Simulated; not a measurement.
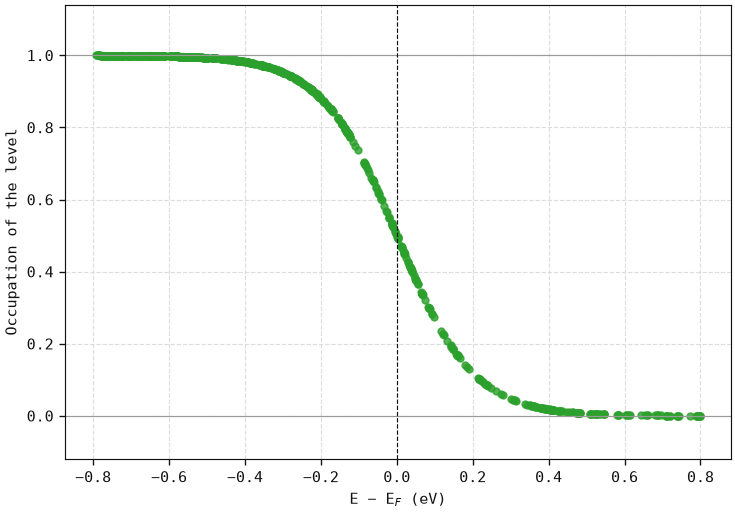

Occupations of the one-electron levels of the k mesh against their energy, from a run on Fe, space group Im-3m (No. 229), 2 atoms in the cell, with the program.

Which smearing scheme was used (Fermi-Dirac, Gaussian, Methfessel-Paxton or cold), and about what width?

Fermi-Dirac smearing with a width of 0.1 eV. The occupations stay between 0 and 1 and have long exponential tails; the slope at the Fermi level is 1/(4 × width).

The run behind this (2 atoms in its input) took 22 s (wall time) on one thread of Arm Neoverse V1. The host was shared with other jobs. The program was a development build.
